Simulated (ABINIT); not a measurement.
Two runs on PbS (Galena).

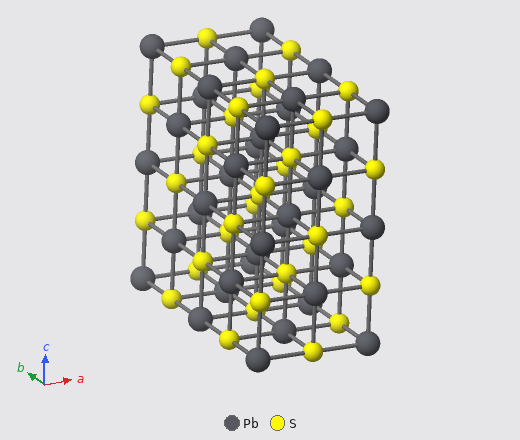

The structure (lead dark grey, sulfur yellow). 1×2×2 conventional cells are drawn. Some periodic images of atoms are drawn too.

The database entry behind the starting cell differs from later determinations by our own check (about 0.1 % short), so it need not match the best structure at ambient conditions.

```xyz
2
Lattice="0.0000 2.9657 2.9657 2.9657 0.0000 2.9657 2.9657 2.9657 0.0000" Properties=species:S:1:pos:R:3 pbc="T T T"
Pb    0.0000    0.0000    0.0000
S     2.9657    2.9657    2.9657
```

The cell and positions come from the Crystallography Open Database and are kept as given unless a step says otherwise. Spin-orbit coupling is left out unless a run names it.

The first (ABINIT, G0W0 on PBE, norm-conserving files, 4×4×4 mesh, 150 bands, screening to 163.3 eV, Godby-Needs plasmon pole) moved the gap on the mesh from 0.36 eV to 0.59 eV.

Q: What gap does the second give (ABINIT, evGW on PBE, norm-conserving files, 4×4×4 mesh, 150 bands, screening to 163.3 eV, Godby-Needs plasmon pole, carried to self-consistency)?

0.72 eV, that is +0.13 eV from the first. Updating W too weakens the screening and widens the gap further.

The 4×4×4 mesh is coarse for this cell, which bears on the long-range parts of exchange and screening.

Where an edge is built on 6p states of lead, bismuth or thallium, scalar-relativistic gaps usually stand too wide, by a few tenths to over one eV.

Wall times in the study that this comes from, which may hold more runs than are used here (ABINIT, PBE, PbS, 2 atoms, cutoff 32 Ha), all on 4 MPI ranks of Arm Neoverse V1, shared host:

| run | k-mesh | bands | screening cutoff | frequencies | runs | wall time |
| --- | --- | --- | --- | --- | --- | --- |
| SCF | 6×6×6 | – | – | – | 1 | 13 s |
| states at fixed density | 4×4×4 | 158 | – | – | 1 | 51 s |
| screening | 4×4×4 | 150 | 6 Ha | plasmon pole | 1 | 55 s |
| G0W0 self-energy | 4×4×4 | 150 | 6 Ha | plasmon pole | 1 | 20 s |
| screening, one cycle | 4×4×4 | 150 | 6 Ha | plasmon pole | 4 | 9.8 to 48 s each |
| evGW self-energy, one cycle | 4×4×4 | 150 | 6 Ha | plasmon pole | 2 | 3.8 to 3.9 min each |

Each time is that of one step. Some steps read the files of earlier runs, which need not all be listed here.

[Paths, hosts, dates, memory and timing lines, banners, echoed tables and standing remarks are left out of the program output.]

[Logs are printed without paths, hosts, clocks, repeated set-up lines and the standing remarks that a program may print on its own settings, such as how far it seeks lower states.]

[Runs of the session that timed out or met a known fault of the program may be left out.]

[Hosts, paths, dates, database ids (printed as entryN), source tags and the programs' standing remarks are cut or masked in the printed files.]

[G0W0 gaps are taken among the corrected bands and points alone; a level outside them can change the order at an edge.]

[Where the unnamed code stands beside ABINIT at settings called matched, ABINIT's density can come from a denser mesh and the files from another edition; pairs whose starting gaps differed by over 0.03 eV were left out, so agreement reads better than it is.]
